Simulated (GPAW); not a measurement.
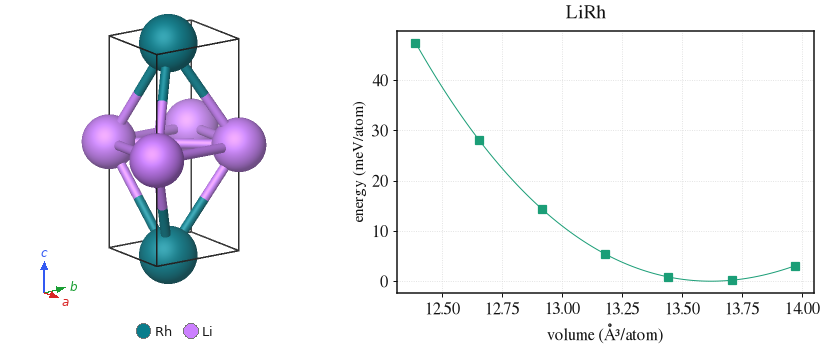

Figure. Energy against volume for LiRh, space group P-6m2 (No. 187). The conventional cell is drawn beside the plot.

A third-order Birch–Murnaghan fit gives V0 = 13.62 Å³/atom, B0 = 114 GPa and B′ = 4.6. The energy is 47.46 meV/atom at volume 12.39 Å³/atom and 3.06 meV/atom at 13.97 Å³/atom; the lowest computed point is at volume 13.71 Å³/atom (0.18 meV/atom).

Calculation (GPAW 26.7.0): PAW DFT in plane waves, on a grid or in atomic orbitals, no spin polarisation; energies at scaled volumes of the given cell, shape and fractions fixed, counted from the fit's minimum, third-order Birch-Murnaghan fit. Level: B3LYP.

| setting | value |
| --- | --- |
| k mesh | 4×4×2 |
| occupations | Fermi–Dirac |
| smearing width | 0.05 eV |
| potentials | GPAW PAW data sets (gpaw data 1.2.1) |
| wave cutoff | 600 eV |
| program settings | basis pw |

Cell as given: a = 2.652 Å, b = 2.652 Å, c = 4.327 Å, α = 90.00°, β = 90.00°, γ = 120.00°; 2 atoms.

Caveats: coarse k mesh; shape and atomic fractions are frozen while scaling, which makes layered, chain and framework solids too stiff.

Cost: the B3LYP equation of state behind this (2 atoms in its input) took 20 min (wall time) on 4 MPI ranks of Arm Neoverse V2. The host was shared, so the time is rough.
